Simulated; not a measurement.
## Charge state 0 of S_Cl in AcCl3 (P6_3/m)

Aim: the structure, spin and electronic states of S_Cl in AcCl3 (P6_3/m) with charge 0. The model is a cell of 48 host atoms with 1 Cl taken out and 1 S put in.

Main program and level: unnamed code; plane-wave PAW DFT, PBEsol; relaxation and single points of a defect supercell.

### Step 1. The structure

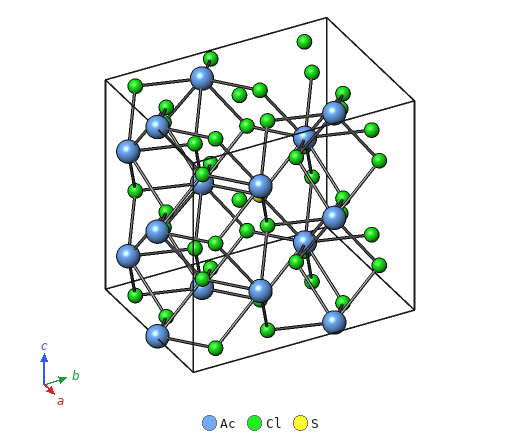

The starting structure, seen slightly off an axis (actinium blue, chlorine green, sulfur yellow). Bonds to atoms that aren't drawn are left out. Some periodic images of atoms are drawn too.

The cell holds 48 atoms: 12 Ac, 35 Cl and 1 S. Cell: a = 13.170 Å, b = 13.170 Å, c = 8.994 Å, α = 90.0°, β = 90.0°, γ = 120.0°. It derives from AcCl3 (space group P6_3/m). Nearest the centre at fractional (0.594, 0.492, 0.625): S47 at 0.00 Å, Ac29 at 3.00 Å, Ac27 at 3.01 Å, Ac3 at 3.01 Å, Cl44 at 3.44 Å, Cl20 at 3.44 Å, Cl36 at 3.47 Å, Cl38 at 3.47 Å.

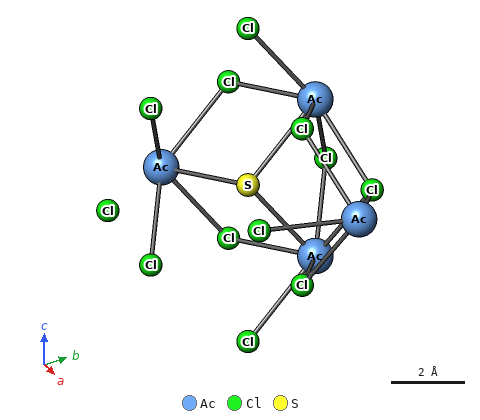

The atoms within 5 Å of the centre. Bonds to atoms that aren't drawn are left out.

As a file:

```xyz
48
Lattice="11.4055 6.5849 0.0000 -11.4055 6.5849 0.0000 0.0000 0.0000 8.9940" Properties=species:S:1:pos:R:3 pbc="T T T"
Ac   -3.8018    2.1950    3.3728
Ac    3.8018    2.1950    3.3728
Ac    0.0000    8.7799    3.3728
Ac   -7.6036    4.3900    1.1243
Ac    0.0000    4.3900    1.1243
Ac    7.6036    4.3900    1.1243
Cl   -5.6104    4.5883    3.3728
Cl    1.9933    4.5883    3.3728
Cl   -1.8085   11.1733    3.3728
Cl   -2.9770    4.0204    1.1243
Cl    4.6267    4.0204    1.1243
Cl    0.8248   10.6054    1.1243
Cl    1.8085    1.9966    1.1243
Cl   -1.9933    8.5816    1.1243
Cl    5.6104    8.5816    1.1243
Cl   -0.8248    2.5645    3.3728
Cl   -4.6267    9.1495    3.3728
Cl    2.9770    9.1495    3.3728
Cl   -8.7721    6.0170    3.3728
Cl   -1.1684    6.0170    3.3728
Cl    6.4352    6.0170    3.3728
Cl   -6.4352    7.1529    1.1243
Cl    1.1684    7.1529    1.1243
Cl    8.7721    7.1529    1.1243
Ac   -3.8018    2.1950    7.8698
Ac    3.8018    2.1950    7.8698
Ac    0.0000    8.7799    7.8698
Ac   -7.6036    4.3900    5.6213
Ac    0.0000    4.3900    5.6213
Ac    7.6036    4.3900    5.6213
Cl   -5.6104    4.5883    7.8698
Cl    1.9933    4.5883    7.8698
Cl   -1.8085   11.1733    7.8698
Cl   -2.9770    4.0204    5.6213
Cl    4.6267    4.0204    5.6213
Cl    0.8248   10.6054    5.6213
Cl    1.8085    1.9966    5.6213
Cl   -1.9933    8.5816    5.6213
Cl    5.6104    8.5816    5.6213
Cl   -0.8248    2.5645    7.8698
Cl   -4.6267    9.1495    7.8698
Cl    2.9770    9.1495    7.8698
Cl   -8.7721    6.0170    7.8698
Cl   -1.1684    6.0170    7.8698
Cl    6.4352    6.0170    7.8698
Cl   -6.4352    7.1529    5.6213
S     1.1684    7.1529    5.6213
Cl    8.7721    7.1529    5.6213
```

Screening for the image-charge correction: ε∞ = (3.43, 3.43, 3.72), ε0 = (7.27, 7.27, 9.66), from a response run on this crystal (DFPT, PBEsol) at that run's own cell.

The cell's shortest repeat is 9.0 Å.

Spin is on, and the cell's moment is fixed at 1 μB.

### Step 2. Relaxing the atoms, PBEsol

Each atom starts 0.03 Å or so off its site in a random direction: a symmetric start keeps its symmetry, and would miss off-centre moves and Jahn–Teller distortions. Forces are taken at the zone centre alone. The electron count is odd, so at least one spin is unpaired; this run locks the moment at 1 μB.

Contents of q0_M1.relax/input.yaml:

```yaml
crystal:
  lattice:
    - [11.40546705, 6.58494953, 0.0]
    - [-11.4054671, 6.58494944, 0.0]
    - [0.0, 0.0, 4.49702315]
  atoms:
    - { symbol: Ac, position: [0.0, 0.33333333, 0.75] }
    - { symbol: Ac, position: [0.33333333, 0.0, 0.75] }
    - { symbol: Ac, position: [0.66666667, 0.66666667, 0.75] }
    - { symbol: Ac, position: [0.0, 0.66666667, 0.25] }
    - { symbol: Ac, position: [0.33333333, 0.33333333, 0.25] }
    - { symbol: Ac, position: [0.66666667, 0.0, 0.25] }
    - { symbol: Cl, position: [0.10244526, 0.59434648, 0.75] }
    - { symbol: Cl, position: [0.43577859, 0.26101315, 0.75] }
    - { symbol: Cl, position: [0.76911192, 0.92767981, 0.75] }
    - { symbol: Cl, position: [0.17476544, 0.43577859, 0.25] }
    - { symbol: Cl, position: [0.50809878, 0.10244526, 0.25] }
    - { symbol: Cl, position: [0.84143211, 0.76911192, 0.25] }
    - { symbol: Cl, position: [0.23088808, 0.07232019, 0.25] }
    - { symbol: Cl, position: [0.56422141, 0.73898685, 0.25] }
    - { symbol: Cl, position: [0.89755474, 0.40565352, 0.25] }
    - { symbol: Cl, position: [0.15856789, 0.23088808, 0.75] }
    - { symbol: Cl, position: [0.49190122, 0.89755474, 0.75] }
    - { symbol: Cl, position: [0.82523456, 0.56422141, 0.75] }
    - { symbol: Cl, position: [0.07232019, 0.84143211, 0.75] }
    - { symbol: Cl, position: [0.40565352, 0.50809878, 0.75] }
    - { symbol: Cl, position: [0.73898685, 0.17476544, 0.75] }
    - { symbol: Cl, position: [0.26101315, 0.82523456, 0.25] }
    - { symbol: Cl, position: [0.59434648, 0.49190122, 0.25] }
    - { symbol: Cl, position: [0.92767981, 0.15856789, 0.25] }
  supercell: [1, 1, 2]
  defects: [{ substitution: { at: 46, symbol: S } }]
basis:
  ecutwfc: 420
  xc_grid: 2
hamiltonian:
  xc: pbesol
kpoints:
  mp_grid: { grid: [1, 1, 1] }
magnetization:
  spin_polarized: true
  initial_magnetization: 1
  spin_locking: { lock_magnetization: hard }
scf:
  occupations: { method: fixed }
  max_iter: 60
output:
  forces: true
  charged_corrections: { epsilon: [3.43, 3.43, 3.72], static_epsilon: [7.27, 7.27, 9.66] }
relax:
  f_tol: 0.02
  max_steps: 80
  random_displacement: { amplitude: 0.03, seed: 8416 }
checkpoint:
  write: "../q0_M1.relax.run"
  compress: false
  write_wavefunctions: true
  write_every: 100000
```

Launch:

```sh
$ dft run input.yaml --threads 4 --pin off --max-ram 7536MiB --backend cpu --events-out ev --progress --plain --runs-dir out
```

Numbers of over 12 decimals in the logs are rounded to 6 here.

The program printed:

```text
[... repeated set-up lines and file paths are left out, and long positions are rounded to six places ...]
Warning: basis.ecutwfc = 420 eV is below the records' recommended 590 eV, and the density's cutoff is lower with it unless basis.ecutrho_ratio is high enough to keep the records' density cutoff: compare with a run at a higher cutoff
Engine: dft, aarch64-unknown-linux-gnu
Pseudopotentials: kind: paw
Pseudopotential: Ac, paw, valence charge 21, recommended cutoff 590 eV (normal), Ac.paw
Pseudopotential: Cl, paw, valence charge 7, recommended cutoff 420 eV (normal), Cl.paw
Pseudopotential: S, paw, valence charge 6, recommended cutoff 420 eV (normal), S.paw
Functional definition: PBEsol
  exchange = pbesol_x
  correlation = pbesol_c
Crystal: 48 atoms, lattice volume = 1350.985 Å³
Basis set: ecut = 420 eV, 26359 PW (Γ), exchange–correlation on 200×200×144 points (8 copies of the dense FFT grid, shifted against one another)
Bands: 303, of which v1, the nominal top of the filled ones, is band 252 counted from 1 (251 counted from 0)
Symmetry: 1 space group operations
k-points: 1
Non-local potential: Ac, projectors of the file, l = 0: 3, l = 1: 3, l = 2: 3, l = 3: 3
Non-local potential: Cl, projectors of the file, l = 0: 2, l = 1: 2, l = 2: 2
Non-local potential: S, projectors of the file, l = 0: 2, l = 1: 2, l = 2: 2
PAW form: soft (Blöchl's): semilocal exchange-correlation on the pseudo side does not see the compensation charge
PAW frozen core: Ac, regenerated for the run's functional, and the local potential with it (the file was generated under x = pbe(κ = 0.804, μ = 0.219515), c = pbe(β = 0.066725))
PAW frozen core: Cl, regenerated for the run's functional, and the local potential with it (the file was generated under x = pbe(κ = 0.804, μ = 0.219515), c = pbe(β = 0.066725))
PAW frozen core: S, regenerated for the run's functional, and the local potential with it (the file was generated under x = pbe(κ = 0.804, μ = 0.219515), c = pbe(β = 0.066725))
PAW one-centre angular grid: Ac, 590 points (default); XC on 64 Gauss nodes
PAW one-centre angular grid: Cl, 110 points (default); XC on 64 Gauss nodes
PAW one-centre angular grid: S, 110 points (default); XC on 64 Gauss nodes
Initial density: superposition of atomic densities (chi_scale 0.1, normalization cell, long waves kept (reshape's long-wave potential 0.16 eV rms))
Starting moments: Σ|m| = 1 μB on 48 of 48 sites
Initial wavefunctions: pseudopotential atomic-orbital guess
Functional: x = pbesol(κ = 0.804, μ = 0.123457), c = pbesol(β = 0.046)
SCF iter   1: F=—  HF=-228486.013033 eV  |F-HF|=—  |Δ(HF+E_count)|=         —  Δρ=3.73e-2 (↑3.64e-2 ↓3.73e-2)  dr2=2.12e2  dr2_m=2.43e-2  M=1.000 μB ∫|m|=1.038 μB  β_m=0.30  ethr=3.10e-3  ⟨swp⟩=17.0  Hψ=3506  notcnv=0  defer=100
preconditioner: auto → Resta (q_TF=auto, 2.314 Å⁻¹)  ε∞=4.1  [insulator: Δε(μ)=0.019 eV  Ē_g=10.941 eV  n_scr=282 (ndim 8)  ℏωp=19.1 eV  f_vac=0.089  ε∞_Penn≈4.1  vacuum switching on, ρ_ref=8.7e-3 e/Å³]
spin=Collinear: Resta preconditioning applied to the charge; magnetization (m = ρ↑ − ρ↓) channel mixes plain (no charge-response kernel on spin).
SCF iter   2: F=—  HF=-228445.067348 eV  |F-HF|=—  |Δ(HF+E_count)|=    4.09e1  Δρ=1.74e-2 (↑1.65e-2 ↓1.74e-2)  dr2=4.55e1  dr2_m=1.34e-1  M=1.000 μB ∫|m|=1.066 μB  β_m=0.42  ethr=3.10e-3  ⟨swp⟩=12.0  Hψ=2633  notcnv=0  defer=98
SCF iter   3: F=—  HF=-228431.747786 eV  |F-HF|=—  |Δ(HF+E_count)|=    1.33e1  Δρ=6.84e-3 (↑6.57e-3 ↓6.84e-3)  dr2=5.84e0  dr2_m=3.49e-2  M=1.000 μB ∫|m|=1.066 μB  β_m=0.54  ethr=3.10e-3  ⟨swp⟩=6.5  Hψ=1044  notcnv=0  defer=98
SCF iter   4: F=—  HF=-228430.174610 eV  |F-HF|=—  |Δ(HF+E_count)|=    1.57e0  Δρ=2.73e-3 (↑2.61e-3 ↓2.73e-3)  dr2=4.11e-1  dr2_m=4.62e-3  M=1.000 μB ∫|m|=1.077 μB  β_m=0.70  ethr=1.16e-3  ⟨swp⟩=4.5  Hψ=1013  notcnv=0  defer=95
SCF iter   5: F=—  HF=-228430.570543 eV  |F-HF|=—  |Δ(HF+E_count)|=   3.96e-1  Δρ=7.61e-4 (↑7.37e-4 ↓7.61e-4)  dr2=3.49e-2  dr2_m=9.92e-5  M=1.000 μB ∫|m|=1.082 μB  β_m=0.83  ethr=8.18e-5  ⟨swp⟩=5.0  Hψ=898  notcnv=0  defer=100
SCF iter   6: F=—  HF=-228430.644915 eV  |F-HF|=—  |Δ(HF+E_count)|=   7.44e-2  Δρ=2.47e-4 (↑2.26e-4 ↓2.47e-4)  dr2=4.89e-3  dr2_m=2.52e-5  M=1.000 μB ∫|m|=1.081 μB  β_m=0.91  ethr=6.94e-6  ⟨swp⟩=6.5  Hψ=753  notcnv=0  defer=100
SCF iter   7: F=—  HF=-228430.674360 eV  |F-HF|=—  |Δ(HF+E_count)|=   2.94e-2  Δρ=6.73e-5 (↑5.58e-5 ↓6.73e-5)  dr2=3.44e-4  dr2_m=4.18e-6  M=1.000 μB ∫|m|=1.082 μB  β_m=0.96  ethr=9.73e-7  ⟨swp⟩=3.5  Hψ=836  notcnv=0  defer=99
SCF iter   8: F=—  HF=-228430.681885 eV  |F-HF|=—  |Δ(HF+E_count)|=   7.53e-3  Δρ=2.20e-5 (↑1.86e-5 ↓2.20e-5)  dr2=4.15e-5  dr2_m=5.57e-7  M=1.000 μB ∫|m|=1.082 μB  β_m=0.95  ethr=6.83e-8  ⟨swp⟩=2.0  Hψ=854  notcnv=0  defer=99
SCF iter   9: F=—  HF=-228430.682705 eV  |F-HF|=—  |Δ(HF+E_count)|=   8.19e-4  Δρ=8.14e-6 (↑5.79e-6 ↓8.14e-6)  dr2=5.50e-6  dr2_m=9.35e-8  M=1.000 μB ∫|m|=1.082 μB  β_m=0.95  ethr=1.99e-9  ⟨swp⟩=5.0  Hψ=1842  notcnv=0
SCF iter  10: F=-228430.682758 eV  HF=-228430.682754 eV  |F-HF|=3.80e-6  |Δ(HF+E_count)|=   4.97e-5  Δρ=1.58e-6 (↑1.53e-6 ↓1.58e-6)  dr2=1.25e-7  dr2_m=3.14e-9  M=1.000 μB ∫|m|=1.082 μB  ethr=1.09e-9  ⟨swp⟩=3.0  Hψ=1405  notcnv=0
SCF 1 converged in 10 iterations: F = -228430.682758 eV  dr2 = 1.25e-7
  greatest PAW one-centre occupation: 0.994 electrons in one spin orbital (limit 2), on the Ac atom at site 26 (counted from 0), in its partial waves of l = 2
relax step   1: F+E_penalty+E_count = -228430.68275806 eV  Δ(F+E_penalty+E_count) = +0.000e0 eV  max|allowed force component| = 4.088e-1 eV/Å  Δτ_max = 0.0000 Å  (10 SCF iters, dr2 threshold 1.00e-5 eV, accepted)
[... the SCF cycles and remarks between the steps are left out from here to the last step ...]
relax step   2: F+E_penalty+E_count = -228430.74437362 eV  Δ(F+E_penalty+E_count) = -6.162e-2 eV  max|allowed force component| = 5.604e-1 eV/Å  Δτ_max = 0.1550 Å  (7 SCF iters, dr2 threshold 1.04e-5 eV, accepted)
relax step   3: F+E_penalty+E_count = -228430.83551831 eV  Δ(F+E_penalty+E_count) = -9.114e-2 eV  max|allowed force component| = 2.459e-2 eV/Å  Δτ_max = 0.0495 Å  (7 SCF iters, dr2 threshold 1.96e-5 eV, accepted)
relax step   4: F+E_penalty+E_count = -228430.83551833 eV  Δ(F+E_penalty+E_count) = -1.851e-8 eV  max|allowed force component| = 2.463e-2 eV/Å  Δτ_max = 0.0000 Å  (3 SCF iters, accepted)
SCF iter   1: F=—  HF=-228430.835509 eV  |F-HF|=—  |Δ(HF+E_count)|=         —  Δρ=1.68e-4 (↑1.45e-4 ↓1.68e-4)  dr2=1.54e-3  dr2_m=3.26e-5  M=1.000 μB ∫|m|=1.084 μB  β_m=0.30  ethr=1.35e-5  ⟨swp⟩=5.5  Hψ=1051  notcnv=0  defer=99
SCF iter   2: F=—  HF=-228430.835396 eV  |F-HF|=—  |Δ(HF+E_count)|=   1.13e-4  Δρ=1.10e-4 (↑9.50e-5 ↓1.10e-4)  dr2=5.59e-4  dr2_m=1.74e-5  M=1.000 μB ∫|m|=1.084 μB  β_m=0.53  ethr=3.06e-7  ⟨swp⟩=2.0  Hψ=889  notcnv=0  defer=99
SCF iter   3: F=—  HF=-228430.835284 eV  |F-HF|=—  |Δ(HF+E_count)|=   1.12e-4  Δρ=2.48e-5 (↑2.22e-5 ↓2.48e-5)  dr2=1.30e-5  dr2_m=1.20e-6  M=1.000 μB ∫|m|=1.084 μB  β_m=0.63  ethr=1.11e-7  ⟨swp⟩=2.0  Hψ=1016  notcnv=0  defer=96
SCF iter   4: F=—  HF=-228430.836403 eV  |F-HF|=—  |Δ(HF+E_count)|=   1.12e-3  Δρ=5.54e-6 (↑5.16e-6 ↓5.54e-6)  dr2=1.09e-6  dr2_m=7.73e-8  M=1.000 μB ∫|m|=1.084 μB  β_m=0.70  ethr=2.58e-9  ⟨swp⟩=2.0  Hψ=805  notcnv=0  defer=95
iter 5 did not close the SCF: its close was put off for a magnetic moment that had not settled (scf_convergence_deferred on its scf_iter line)
SCF iter   5: F=-228430.836418 eV  HF=-228430.836417 eV  |F-HF|=1.85e-6  |Δ(HF+E_count)|=   1.41e-5  Δρ=1.51e-6 (↑1.41e-6 ↓1.51e-6)  dr2=9.41e-8  dr2_m=5.02e-9  M=1.000 μB ∫|m|=1.084 μB  β_m=0.84  ethr=1.99e-11  ⟨swp⟩=5.0  Hψ=2263  notcnv=0
SCF iter   6: F=-228430.836418 eV  HF=-228430.836418 eV  |F-HF|=1.01e-7  |Δ(HF+E_count)|=   1.77e-6  Δρ=3.80e-7 (↑2.98e-7 ↓3.80e-7)  dr2=4.32e-9  dr2_m=3.61e-10  M=1.000 μB ∫|m|=1.084 μB  ethr=1.87e-11  ⟨swp⟩=2.0  Hψ=1737  notcnv=0
SCF 5 converged in 6 iterations: F = -228430.836418 eV  dr2 = 4.32e-9
relax step   5: F+E_penalty+E_count = -228430.83641850 eV  Δ(F+E_penalty+E_count) = -9.002e-4 eV  max|allowed force component| = 9.735e-3 eV/Å  Δτ_max = 0.0085 Å  (6 SCF iters, accepted)
NSCF: frozen V_eff on 1 k-points
the band table was solved once a step of the walk had ended and its energy, with any forces and stress, was formed, with the checks that follow a solve (3183 applications of the Hamiltonian). They found nothing against the state; [...]
SCF converged after 6 iterations
Stability checked in part: among states of this total moment the steps that led to this state did not find it unstable. No probe was made; neither looks for a lower state of another moment (fixed_total_moment; see scf.lower_state_search)
Magnetization: 1.0000 μB (252.0000 up, 251.0000 down)
Absolute magnetization: 1.0821 μB (∫|ρ↑−ρ↓|, with the PAW one-centre terms)
Spin contamination: 0.0031 ħ² per cell (⟨S²⟩ above its minimum at these occupations)
Per-site moments (μB) at R_I (Å): [(5.038907867443374e-5, 1.236209), (0.000122662, 1.234947), (-0.000398608, 1.232462), [... 45 left out ...]
Free energy (F): -228430.836418 eV
Harris-Foulkes:  -228430.836418 eV  (|F-HF|=1.01e-7)
Internal energy: -228430.836418 eV  (E = F + TS)
E sigma→0 (E₀):  -228430.836418 eV
Fermi energy:    5.570454 (↑ 5.353273, ↓ 5.570454) eV
--- Per-component energies (eV) ---
  E_band       = -9076.195282
  E_kinetic    = 10519.929395
  E_local      = -59245.468748  (includes V_loc(G=0)·N_el)
  E_nonlocal   = 8659.400807
  E_hartree    = 21591.508310
  E_xc         = -11185.313117
  E_vxc        = -7040.378617  (∫ρ·V_xc dr)
  E_paw        = -160791.059825  (= ΣΔE_a)
  E_vpaw       = -5153.553645  (= ΣTr[D̂ρ^β])
  E_aug_tail   = 0.859553  (compensation charges beyond the density's cutoff)
  E_ewald      = -37986.353573
  E_core_change = 5.660780  (= ΣΔE_core)
  E_smearing   = -0.000000  (= −TS)
  E_closure    = 0.000000  (closes the sum)
  Σ components = -228430.836418   (vs F -228430.836418, Δ=0.00e0)
--- Forces (eV/Å), atoms counted from 1 ---
  atom   1  Ac     0.00342870    -0.00361921    -0.00272546
  atom   2  Ac    -0.00148331    -0.00882540    -0.00143895
  atom   3  Ac    -0.00134935     0.00257642     0.00181418
  [... 14 atoms left out ...]
  atom  18  Cl     0.00096615    -0.00238688    -0.00134413
  [... 1 atom left out ...]
  atom  20  Cl     0.00147634     0.00259545    -0.00170559
  [... 6 atoms left out ...]
  atom  27  Ac    -0.00168992     0.00469447    -0.00060103
  [... 1 atom left out ...]
  atom  29  Ac    -0.00838765    -0.00338454     0.00254881
  [... 6 atoms left out ...]
  atom  36  Cl     0.00065781     0.00293230    -0.00108771
  [... 1 atom left out ...]
  atom  38  Cl     0.00379203    -0.00306180    -0.00052064
  [... 3 atoms left out ...]
  atom  42  Cl    -0.00007996    -0.00365695     0.00044453
  [... 1 atom left out ...]
  atom  44  Cl    -0.00013386     0.00108881     0.00213500
  [... 2 atoms left out ...]
  atom  47  S      0.00108596    -0.00797134    -0.00016433
  [... 1 atom left out ...]
  max |Σ_I F_I| component: 7.92e-6 eV/Å
--- Band table (eV) ---
  k-point 0 ↑: bands = ["-67.0594", "-67.0592", "-67.0561", "-67.0557", [... 295 left out ...] "11.7694", "11.8041", "11.9134", "11.9175"]
  k-point 0 ↓: bands = ["-67.0591", "-67.0587", "-67.0557", "-67.0553", [... 295 left out ...] "11.7796", "11.8166", "11.9182", "11.9210"]
--- Relaxed structure (5 steps of the walk, 5 accepted, 0 SCFs on fresh bases) ---
  F+E_penalty+E_count = -228430.83641850 eV   max|allowed force component| = 9.735e-3 eV/Å
  atoms:
    - { symbol: Ac, position: [0.000333, 0.333690, 0.375300] }
    - { symbol: Ac, position: [0.333604, -0.000516, 0.375093] }
    - { symbol: Ac, position: [0.670427, 0.670256, 0.373265] }
    [... 14 atoms left out ...]
    - { symbol: Cl, position: [0.824257, 0.563127, 0.378004] }
    [... 1 atom left out ...]
    - { symbol: Cl, position: [0.405798, 0.507799, 0.377052] }
    [... 6 atoms left out ...]
    - { symbol: Ac, position: [0.670459, 0.670222, 0.877378] }
    [... 1 atom left out ...]
    - { symbol: Ac, position: [0.328865, 0.328171, 0.625267] }
    [... 6 atoms left out ...]
    - { symbol: Cl, position: [0.846296, 0.774292, 0.625388] }
    [... 1 atom left out ...]
    - { symbol: Cl, position: [0.565126, 0.737359, 0.625351] }
    [... 3 atoms left out ...]
    - { symbol: Cl, position: [0.824328, 0.563133, 0.872779] }
    [... 1 atom left out ...]
    - { symbol: Cl, position: [0.405917, 0.507802, 0.873503] }
    [... 2 atoms left out ...]
    - { symbol: S, position: [0.587920, 0.499636, 0.625304] }
    [... 1 atom left out ...]
```

Run time: 2.2 min. Hardware: 4 threads of Arm Neoverse V1, shared host; peak memory 3.6 GiB.

The steps of the relaxation:

| step | energy less that of the first step (eV) | largest force component (eV/Å) |
| --- | --- | --- |
| 1 | 0.0000 | 0.4088 |
| 2 | -0.0616 | 0.5604 |
| 3 | -0.1528 | 0.0246 |
| 4 | -0.1528 | 0.0246 |
| 5 | -0.1537 | 0.0097 |

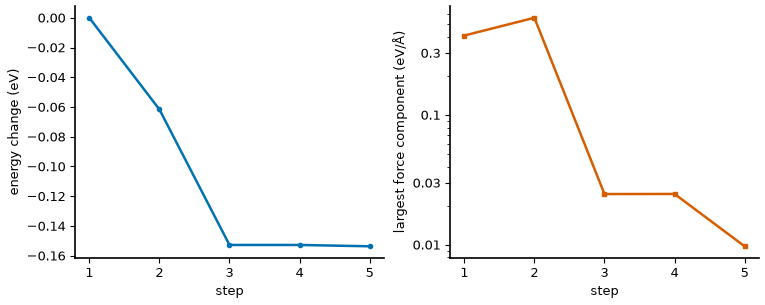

Energy and largest force along the relaxation.

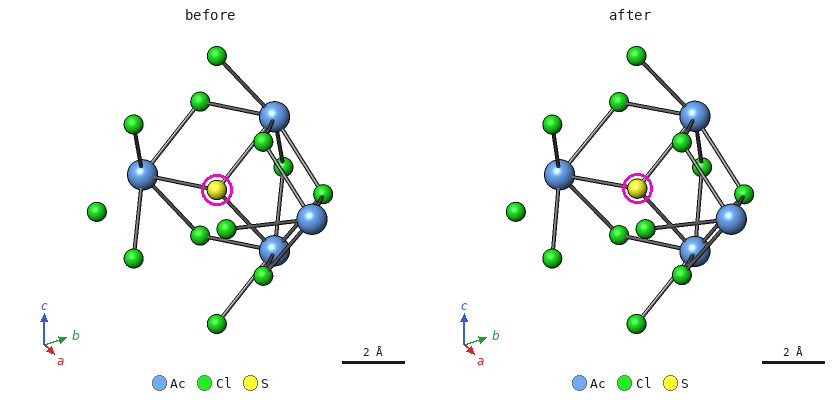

Before and after: the atoms that start within 5 Å of the centre. S47, which moves most, is ringed if it is among them. Bonds to atoms that aren't drawn are left out.

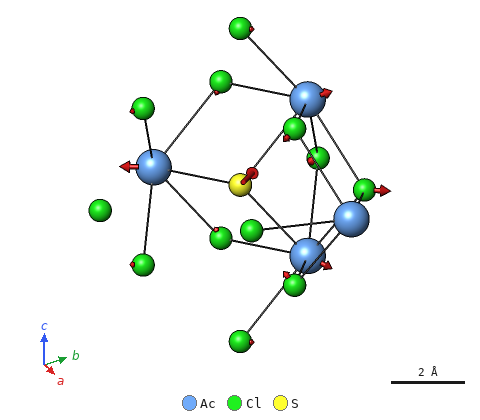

Displacements in the relaxation from the typed sites near the centre, exaggerated, the mean shift taken out; the longest in the cell stands for 0.16 Å. Bonds to atoms that aren't drawn are left out.

The atoms that moved most (Å, from the sites as typed, ahead of the random displacement, the mean shift of all atoms taken out):

| atom | dx | dy | dz | length |
| --- | --- | --- | --- | --- |
| S47 | -0.161 | 0.003 | 0.000 | 0.161 |
| Ac29 | 0.009 | -0.069 | -0.001 | 0.069 |
| Cl36 | -0.003 | 0.061 | 0.000 | 0.061 |
| Cl12 | 0.022 | 0.046 | 0.000 | 0.051 |
| Ac3 | 0.003 | 0.043 | -0.019 | 0.047 |
| Ac27 | 0.003 | 0.043 | 0.018 | 0.047 |
| Cl37 | 0.015 | -0.044 | 0.001 | 0.047 |
| Cl16 | 0.002 | -0.022 | -0.027 | 0.035 |

The largest force component ends at 0.0097 eV/Å, within the tolerance of 0.02 eV/Å. The energy fell by 0.15 eV, counted from the randomly displaced start.

Neighbours of S47 at the end:

| atom | distance (Å) |
| --- | --- |
| Ac27 | 2.988 |
| Ac3 | 2.988 |
| Ac29 | 3.006 |
| Cl38 | 3.291 |
| Cl44 | 3.316 |
| Cl20 | 3.318 |
| Cl36 | 3.515 |
| Cl8 | 3.564 |
| Cl32 | 3.564 |
| Cl18 | 3.568 |
| Cl42 | 3.570 |

(Continued in part 2 of 2.)

[Logs are printed without paths, hosts, clocks, repeated set-up lines and the standing remarks that a program may print on its own settings, such as how far it seeks lower states.]

[Hosts, paths, dates, database ids (printed as entryN), source tags and the programs' standing remarks are cut or masked in the printed files.]

[A defect's name tells the site on which it was built; relaxed atoms can leave that site.]

[For some hosts the program warned that the k-mesh of the response run may be too coarse for force constants and the static dielectric constant; such warnings are not shown here.]
